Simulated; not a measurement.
The system is NaGdSe2, space group R-3m.

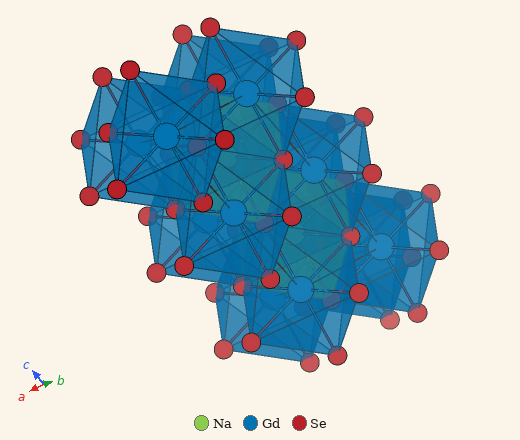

The structure (sodium green, gadolinium blue, selenium red). Some periodic images of atoms are drawn too.

```yaml
crystal:
  lattice:
    - [2.08535, 1.20398, 6.91235]
    - [-2.08535, 1.20398, 6.91235]
    - [0.00000, -4.81592, 13.82469]
  atoms:
    - { symbol: Na, position: [0.50000, 0.50000, 0.25000] }
    - { symbol: Na, position: [0.50000, 0.50000, 0.75000] }
    - { symbol: Gd, position: [0.00000, 0.00000, 0.00000] }
    - { symbol: Gd, position: [0.00000, 0.00000, 0.50000] }
    - { symbol: Se, position: [0.74453, 0.74453, 0.37227] }
    - { symbol: Se, position: [0.74453, 0.74453, 0.87227] }
    - { symbol: Se, position: [0.25547, 0.25547, 0.12773] }
    - { symbol: Se, position: [0.25547, 0.25547, 0.62773] }
```

Method: LDA with U = 6 eV on Gd f; plane-wave spin-polarised DFT, collinear, default PAW files, self-consistent single point. Run with cutoff 420 eV, 8×8×4 k-mesh, Fermi-Dirac occupations, smearing width 0.1 eV, initial order antiferro q=(0,0,1/2) +-, supercell matrix ([1, 0, 0], [0, 1, 0], [0, 0, 2]), start orbitals atoms, starting moments 0 0 7 -7 0 0 0 0 μB. Functional: LDA with U = 6 eV on Gd f. The cell is a computed entry of a database, at its computed volume; whether it is the phase that this substance takes at low temperature was not checked, so the results belong to this structure alone. The 4f shell is half filled, so it carries no orbital moment to first order.

**Question.** Give the site moment at this level of theory.

By Hund's rule a half-filled 4f shell holds seven parallel spins, so Gd carries about 7 μB. Opposed moments of equal size cancel, so the cell has no net moment. Symmetry leaves 3 kinds of site among the 8 atoms, and equivalent atoms carry values of equal size. Of the site moment by atom, the largest in size is 7.01 μB, on Gd3.

Site moment by atom:

| atom | site moment (μB) |
| --- | --- |
| Na1 | 0.00 |
| Na2 | 0.00 |
| Gd3 | 7.01 |
| Gd4 | -7.01 |
| Se5 | 0.01 |
| Se6 | -0.01 |
| Se7 | -0.01 |
| Se8 | 0.01 |

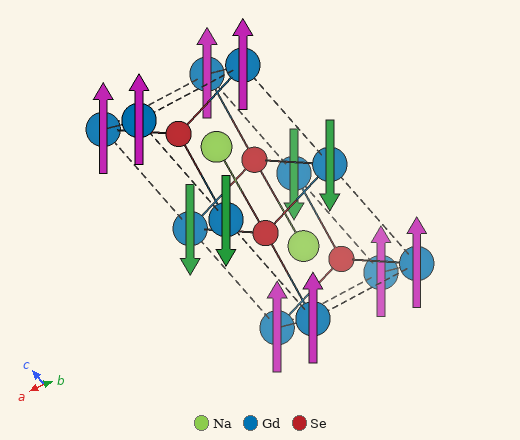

Site moment as arrows, the longest 7.01 μB. Up and down stand for the sign. Arrows give size and sign along the axis of quantisation, drawn up and down the page. The two directions have two colours. Bonds to atoms that aren't drawn are left out.

The run (SCF, LDA+U, spin-polarised, NaGdSe2, 8 atoms, k-mesh 8×8×4, cutoff 420 eV) took 84 s on 2 threads of Arm Neoverse V1, shared host.

[Logs and program files are shortened in this print: banners, set-up blocks, solver, clock and traceback lines can be left out without a mark of their own.]

[Logs are printed without paths, hosts, clocks, repeated set-up lines and the standing remarks that a program may print on its own settings, such as how far it seeks lower states.]

[Hosts, paths, dates, database ids (printed as entryN), source tags and the programs' standing remarks are cut or masked in the printed files.]

[Where a cell is said to come from a database of computed structures, the database is the Materials Project.]
